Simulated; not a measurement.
# V_F in NaF: formation energy and charge states

An F vacancy (V_F) in NaF (Fm3̄m), in a supercell of 54 atoms. The total energies were computed with PBEsol. Zero on the horizontal axis is the valence edge.

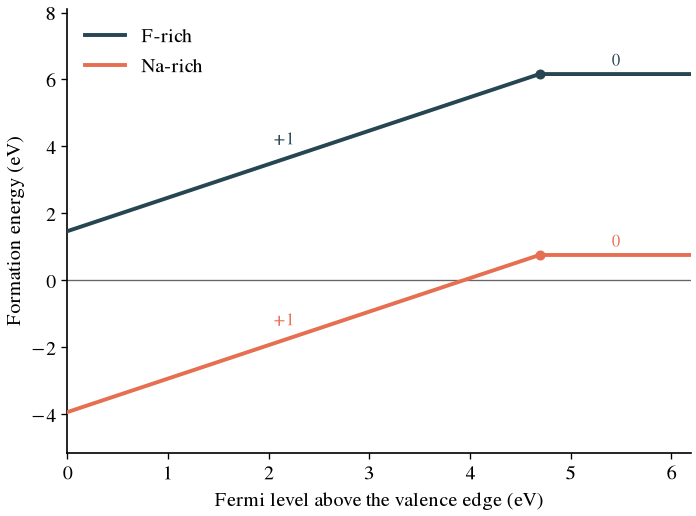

From the valence edge to the conduction edge the lowest charge state goes +1 → 0. The transition level is ε(+1/0) = 4.69 eV, counted from the valence edge. Going from F-rich to Na-rich conditions lowers all formation energies by 5.40 eV and leaves the transition levels where they are. Under Na-rich conditions the energy falls below zero for some positions of the Fermi level, where the crystal would take up the defect by itself. Each limit is set by that element alone; where another compound of these elements is stable, the true range is narrower. Charge states from +1 to 0 were run. Charged states carry corrections for the periodic images and the potential's zero, of up to 0.33 eV. PBEsol gives a gap of 6.20 eV, probably less than the measured one, and it can misplace deep levels by an eV or more.

Wall times in the study that this comes from, which may hold more runs than are used here, all on 4 threads of Arm Neoverse V2, shared host:

| run | level | formula | atoms | charge | k-mesh | cutoff | wall time |
| --- | --- | --- | --- | --- | --- | --- | --- |
| relaxation of atoms | PBEsol, spin-polarised | Na27F26 | 53 | 0 | 1×1×1 | 420 eV | 35 s |
| relaxation of atoms | PBEsol | Na27F26 | 53 | +1 | 1×1×1 | 420 eV | 18 s |
| SCF | PBEsol | NaF | 2 | 0 | 3×3×3 | 420 eV | 0.25 s |
| SCF and fields at the nuclei, from a saved state | PBEsol, spin-polarised | Na27F26 | 53 | 0 | 1×1×1 | 420 eV | 13 s |
| SCF, from a saved state | PBEsol | Na27F26 | 53 | +1 | 1×1×1 | 420 eV | 3.9 s |
| SCF, from a saved state | PBEsol, spin-polarised | Na27F26 | 53 | 0 | 1×1×1 | 420 eV | 14 s |
| SCF and bands | PBEsol | NaF | 2 | 0 | 3×3×3 | 420 eV | 0.5 s |
| place-levels (post-processing) | PBEsol | Na27F26 | 53 | 0 | – | – | 0.18 s |

Each time is that of one step. Some steps read the files of earlier runs, which need not all be listed here.
